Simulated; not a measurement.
# CdF2 (model structure): second-harmonic generation and kin

Aim: the second-order susceptibility of CdF2 (model structure), which has no centre of inversion. The cell was made here by substitution or stacking, whether or not such a phase is known.

Program: an electronic-structure code. Level of theory: DFT, PBE, plane-wave PAW, default files, scalar-relativistic, independent-particle optical response without local fields. Results are calculated unless marked as measured.

## (1) The starting structure

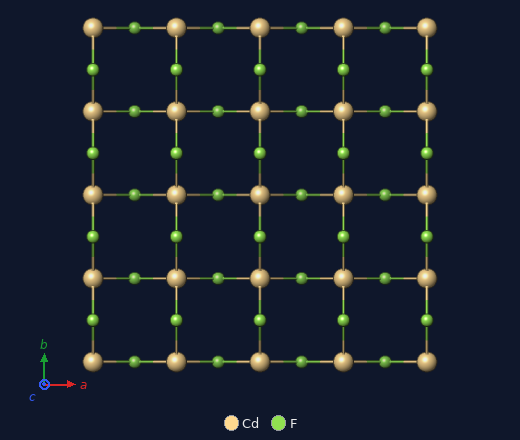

The cell as given, from above (cadmium orange, fluorine green). 4×4×1 cells are drawn. Some periodic images of atoms are drawn too.

The cell holds 3 atoms: 1 Cd and 2 F. Cell: a = 3.128 Å, b = 3.128 Å, c = 28.211 Å, α = 90.0°, β = 90.0°, γ = 90.0°. All Cl replaced by F in a single layer of CdCl2. Vacuum lies along c. The height across the vacuum is the one that the program set for its solve, not the one typed.

## (2) Relaxation

The structure was built or cut out here, so it is relaxed before any spectrum is computed.

This step: DFT, PBE, plane-wave PAW, default files, scalar-relativistic, relaxation.

input.yaml reads:

```yaml
crystal:
  lattice:
    - [3.12810118, 0.0, 0.0]
    - [0.0, 3.12810118, 0.0]
    - [0.0, 0.0, 18.87485745]
  atoms:
    - { symbol: Cd, position: [0.0, 0.0, 0.5] }
    - { symbol: F, position: [0.5, 0.0, 0.44157016] }
    - { symbol: F, position: [0.0, 0.5, 0.55842984] }
  periodic: [true, true, false]
kpoints:
  mp_grid: { grid: [7, 7, 1] }
scf:
  occupations: { method: fermi_dirac, width: 0.05 }
hamiltonian:
  xc: pbe
  pseudopotentials: { kind: paw }
output:
  forces: true
  stress: true
relax:
  f_tol: 0.02
  max_steps: 50
  cell: {}
```

Launch:

```
dft run input.yaml --threads 4 --pin off --max-ram 8192MiB --backend cpu --events-out ev --progress --plain --runs-dir out
```

Numbers of over 12 decimals in the logs are rounded to 6 here.

Log:

```text
[...]
--- Relaxed structure (13 steps of the walk, 13 accepted, 4 SCFs on fresh bases) ---
  F+E_penalty+E_count = -9871.50708523 eV   max|allowed force component| = 1.376e-3 eV/Å   (the final SCF, on the basis selected at the relaxed cell)
  cell:  # Å, volume = 420.7501 Å³
    - [3.861888, 0, 0]
    - [0, 3.861888, 0.0]
    - [0, 0.0, 28.211420]
  atoms:
    - { symbol: Cd, position: [0, 0, 0.334525] }
    - { symbol: F, position: [0.500000, 0, 0.301332] }
    - { symbol: F, position: [0, 0.500000, 0.367718] }
[key lines of the parts left out:]
SCF converged after 6 iterations
Free energy (F): -9871.507085 eV
Fermi energy:    -6.473573 eV
P = ½ c Tr σ = 0.0129 N/m
```

Elapsed: 16 s, on 4 threads of Intel Xeon Platinum 8559C (Emerald Rapids), shared host; peak memory 0.65 GiB.

With the open boundary the program solves in a cell lengthened to 28.2 Å along the normal; volumes below are of that cell.

Step by step:

```
step  energy less that of the first step (eV)  largest force component (eV/Å)  volume (Å³)
   1                                   0.0000                          4.5251       276.05
   2                                  -1.4026                          1.2588       303.74
   3                                  -1.6333                          0.3303       326.29
   4                                  -1.6527                          0.0777       342.06
   5                                  -1.6558                          0.0499       339.14
   6                                  -1.6564                          0.0001       338.69
  7*                                  -1.8131                          0.0069       338.69
   8                                  -1.8888                          0.0023       359.68
   9                                  -1.9148                          0.0601       391.02
  10                                  -1.9150                          0.0193       391.43
  11                                  -1.9149                          0.0002       391.59
 12*                                  -1.9861                          0.0001       391.59
  13                                  -1.9943                          0.0237       413.59
  14                                  -1.9924                          0.0004       417.28
 15*                                  -2.0088                          0.0003       417.28
  16                                  -2.0078                          0.0014       420.75
 17*                                  -2.0093                          0.0014       420.75
```

Relaxation steps marked * repeat the geometry before them on a plane-wave basis chosen anew for their cell, so energy and pressure can jump there.

The run keeps the 8 symmetry operations that it works with, so distortions that break them were not tested.

```
cell as run  before  after   change
      a (Å)   3.128  3.862  +23.5 %
      b (Å)   3.128  3.862  +23.5 %
```

The atoms that moved most (Å, along periodic axes as changes of fractional coordinates times the final cell, across vacuum about the mean position):

```
atom     dx     dy      dz  length
  F3  0.000  0.000  -0.166   0.166
  F2  0.000  0.000   0.166   0.166
```

Final coordinates:

```xyz
3
Lattice="3.8619 0.0000 0.0000 0.0000 3.8619 0.0000 0.0000 0.0000 28.2114" Properties=species:S:1:pos:R:3
Cd    0.0000    0.0000    9.4374
F     1.9309    0.0000    8.5010
F     0.0000    1.9309   10.3738
```

The relaxation ends with a largest force component of 0.0014 eV/Å.

## (3) Ground state and bands

First the ground state: is it a metal or has it a gap?

This step: DFT, PBE, plane-wave PAW, default files, scalar-relativistic, ground state.

input.yaml reads:

```yaml
crystal:
  lattice:
    - [3.8618875884, 0.0, 0.0]
    - [0.0, 3.8618875884, 0.0]
    - [0.0, 0.0, 16.87]
  atoms:
    - { symbol: Cd, position: [0.0, 0.0, 0.5] }
    - { symbol: F, position: [0.5, 0.0, 0.4444920907] }
    - { symbol: F, position: [0.0, 0.5, 0.5555079093] }
kpoints:
  mp_grid: { grid: [6, 6, 1] }
  band_path:
    path: [[0.5, 0.5, 0.0], [0.0, 0.0, 0.0], [0.0, 0.5, 0.0], [0.5, 0.5, 0.0]]
    npoints: 20
scf:
  occupations: { method: fermi_dirac, width: 0.05 }
  n_extra_bands: 7
hamiltonian:
  xc: pbe
  pseudopotentials: { kind: paw }
output:
  forces: true
  stress: true
  populations: true
  write_bands: true
  write_density: true
  write_potential: true
  elf: true
  volumetric_format: npy
```

Log:

```text
[...]
Crystal: 3 atoms, lattice volume = 251.602 Å³
Basis set: ecut = 420 eV, 4961 PW (Γ), exchange–correlation on 54×54×240 points (8 copies of the dense FFT grid, shifted against one another)
Bands: 24, of which v1, the nominal top of the filled ones, is band 17 counted from 1 (16 counted from 0)
[...]
k-points: 10 of 36
[...]
SCF 1 converged in 7 iterations: F = -9871.507245 eV  dr2 = 7.91e-9
[...]
SCF converged after 7 iterations
Free energy (F): -9871.507245 eV
[...]
Fermi energy:    -4.156154 eV
[...]
```

Wall time 2.5 s (4 threads); peak memory 0.61 GiB.

Read-outs, printed or worked out from the files:

* free energy: -9871.5072 eV
* Fermi energy: -4.156 eV
* gap by band count: 3.818 eV
* electrons: 34
* symmetry operations: 8
* gap on the k-mesh: 3.818 eV
* gap on the path: 3.819 eV
* least direct gap on the path: 3.952 eV

There is a gap, 3.82 eV on the path.

## (4) Spectrum

With the density converged, the vertical transitions are summed over the zone.

This step: DFT, PBE, plane-wave PAW, default files, scalar-relativistic, independent-particle optical response without local fields.

input.yaml, the sections that differ from step 3:

```yaml
kpoints:
  mp_grid: { grid: [6, 6, 1] }
scf:
  occupations: { method: fixed }
output:
  optics:
    e_range: [0, 15]
    de: 0.05
    sigma: 0.2
    nscf_kmesh: { grid: [16, 16, 1] }
    bands: { spectra_wanted_up_to: 15 }
# crystal, hamiltonian: as in step 3
```

Log:

```text
[...]
Crystal: 3 atoms, lattice volume = 251.602 Å³
Basis set: ecut = 420 eV, 4961 PW (Γ)
Bands: 21, of which v1, the nominal top of the filled ones, is band 17 counted from 1 (16 counted from 0)
Symmetry: 8 space group operations
[...]
k-points: 10 of 36
[...]
SCF iter   1: F=—  HF=-9871.507192 eV  |F-HF|=—  |Δ(HF+E_count)|=         —  Δρ=1.06e-3  dr2=6.06e-3  ethr=1.77e-3  ⟨swp⟩=5.0  Hψ=882  notcnv=0  defer=14
[...]
SCF iter   9: F=-9871.507321 eV  HF=-9871.507321 eV  |F-HF|=3.09e-11  |Δ(HF+E_count)|=  1.20e-10  Δρ=3.68e-8  dr2=3.02e-12  ethr=1.00e-12  ⟨swp⟩=6.9  Hψ=881  notcnv=0
SCF 1 converged in 9 iterations: F = -9871.507321 eV  dr2 = 3.02e-12
[...]
NSCF: frozen V_eff on 45 k-points
[...]
output.optics: what the bands over the 50 summed would add to eps1, eps2 and the energy-loss function is held between a lower and an upper bound (9 Lanczos steps). eps1, eps2 and their loss function (loss_summed_bands) are given on every row as the summed bands alone make them. Along an axis, on a row where the two bounds hold the loss function to about 1 % of the greater of itself and 0.5 % of |1/eps|, its cell (loss_completed) is given, with the completed eps1 and eps2 that it is formed of (a cell that is left empty reads nan in the table and null in the record). The two bounds hold it so along every axis on all 301 rows up to 15.000 eV. [rest of the remark cut]
SCF converged after 9 iterations
Free energy (F): -9871.507321 eV
[...]
Internal energy: -9871.507321 eV  (E = F + TS)
E sigma→0 (E₀):  -9871.507321 eV
Fermi energy:    -6.127731 eV
[...]
--- Band table (eV; the first three rows and the last of 10) ---
  k-point 0: bands = [... 13 lower, -7.2270, -6.3820, -6.3820, -6.2611, -2.3096, 0.8880, 2.1957, 3.0033]
  k-point 1: bands = [... 13 lower, -7.2548, -6.5443, -6.3994, -6.1692, -1.8961, 1.1844, 2.4633, 3.2866]
  k-point 2: bands = [... 13 lower, -7.0702, -6.6854, -6.4482, -6.1618, -0.9244, 1.9619, 3.0954, 3.5618]
  k-point 9: bands = [... 13 lower, -7.1876, -6.7697, -6.6931, -6.6851, 1.7955, 3.2134, 3.2134, 4.4363]
```

Wall time 16 s (4 threads); peak memory 1.1 GiB.

In the SCF lines HF is the Harris–Foulkes energy and dr2 the Hartree energy of the density residual, in eV; the loop may stop once dr2 is under the threshold and the program's other checks hold. Hψ counts applications of the Hamiltonian.

Read-outs, printed or worked out from the files:

* static polarisability along x: 0.4667 Å
* onset (0.5 % absorbance, or the direct gap if higher): 3.985 eV
* strongest absorbance peak: 13.88 eV
* peak absorbance: 4.008 %
* least direct gap on the mesh: 3.952 eV
* bands summed: 50
* spectra valid up to: 20.19 eV
* program's estimate of the k-sum error in Im epsilon: 0.69 %
* electrons in the f-sum: 6.733

The absorbance of the free sheet, E ∥ x or y has structure finer than the step of the table below, so its rows give means over 1 eV, whole bins alone (the curve runs from 0 to 15 eV). Peaks (eV: height): 6.8: 1.77, 9.9: 3.26, 13.9: 4.00.

Table of absorbance of the free sheet, E ∥ x or y by photon energy; means over each step:

```
photon energy (eV)  absorbance of the free sheet, E ∥ x or y (%)
                 3                                        8.5e-6
                 4                                         0.639
                 5                                          1.24
                 6                                          1.36
                 7                                          1.52
                 8                                          1.15
                 9                                          1.97
                10                                          3.01
                11                                          2.82
                12                                          2.31
                13                                          2.95
                14                                          3.49
```

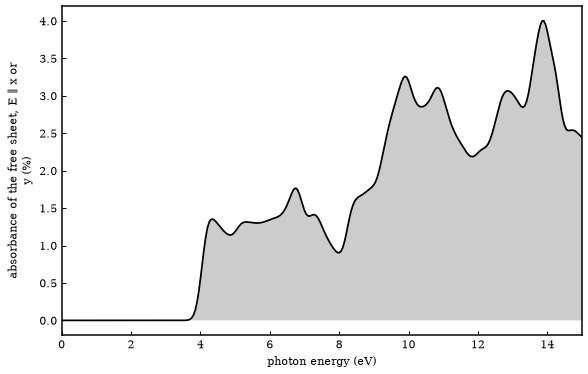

Absorbance of the free sheet, E ∥ x or y, plotted against photon energy.

## (5) Second-order susceptibility

The static χ(2) follows from first-order wave functions by the 2n+1 theorem, local fields included.

This step: DFT, PBE, plane-wave PAW, default files, scalar-relativistic, static second-order response by perturbation theory.

input.yaml, the sections that differ from step 4:

```yaml
crystal:
  lattice:
    - [3.8618875884, 0.0, 0.0]
    - [0.0, 3.8618875884, 0.0]
    - [0.0, 0.0, 16.87]
  atoms:
    - { symbol: Cd, position: [0.0, 0.0, 0.5] }
    - { symbol: F, position: [0.5, 0.0, 0.4444920907] }
    - { symbol: F, position: [0.0, 0.5, 0.5555079093] }
  periodic: [true, true, false]
dielectric:
  raman: true
# kpoints, scf, hamiltonian: as in step 4
# output: removed
```

Log:

```text
[...]
Crystal: 3 atoms, lattice volume = 410.821 Å³
Basis set: ecut = 420 eV, 8133 PW (Γ), exchange–correlation on 54×54×384 points (8 copies of the dense FFT grid, shifted against one another)
Bands: 21, of which v1, the nominal top of the filled ones, is band 17 counted from 1 (16 counted from 0)
[...]
k-points: 20 of 36 (irreducible under 1 space group operation, time reversal used)
[...]
SCF 1 converged in 8 iterations: F = -9871.507036 eV  dr2 = 4.83e-11
[...]
DFPT response loops at Γ: preconditioner auto → none (the input reference at scf.mixing.eps_inf says where Resta's filter doesn't serve); β = 0.50; Broyden in place of MSR1
[...]
Bands: 18, of which v1, the nominal top of the filled ones, is band 17 counted from 1 (16 counted from 0)
k-points: 9 of 36 (irreducible under 4 space group operations)
[...]
SCF 1 converged in 6 iterations: F = -9871.503898 eV  dr2 = 1.47e-11
[...]
SCF converged after 8 iterations
Free energy (F): -9871.507036 eV
[...]
Fermi energy:    -8.452660 eV
[...]
ε∞ (high-frequency dielectric tensor):
[...]
α∞ (the layer's polarisability for a field applied outside it; Å, Gaussian; ε∞ is over the cell's 27.546 Å):
[...]
```

It took 86 s on 4 threads; peak memory 1.9 GiB; 5 min of CPU time.

This step gave:

```
largest chi(2) component at low energy : 0.06558 nm pm/V
```

Static second-order susceptibility; symmetry ties some of these components together, cell value times cell height. Chi2, by row:

```
component  χ(2) (nm·pm/V)
      xxz           -0.07
      yyz            0.07
```

## (6) Summary of results

```yaml
gap_on_the_path: 3.82 eV
least_direct_gap_on_the_path: 3.95 eV
static_polarisability_along_x: 0.467 Å
onset_0p5_absorbance_or_the_direct_gap_if_higher: 3.98 eV
strongest_absorbance_peak: 13.9 eV
peak_absorbance: 4.01 %
largest_chi_2_component_at_low_energy_second_order_susceptibility: 0.0656 nm pm/V
```

**Reading.** The largest component at low energy is 0.0656 nm pm/V. In the base spectrum excitons and phonon-assisted transitions are missing, and so are local fields; PBE gaps are as a rule too small, which pulls the onset down and the polarisability up. In the base run ε includes the program's bounded estimate of what the bands above those summed add. In the base run the cell is 16.9 Å high, and the in-plane polarisability is (ε − 1) times that height over 4π; a run in another cell uses its own height.

[Logs are printed without paths, hosts, clocks, repeated set-up lines and the standing remarks that a program may print on its own settings, such as how far it seeks lower states.]

[Hosts, paths, dates, database ids (printed as entryN), source tags and the programs' standing remarks are cut or masked in the printed files.]
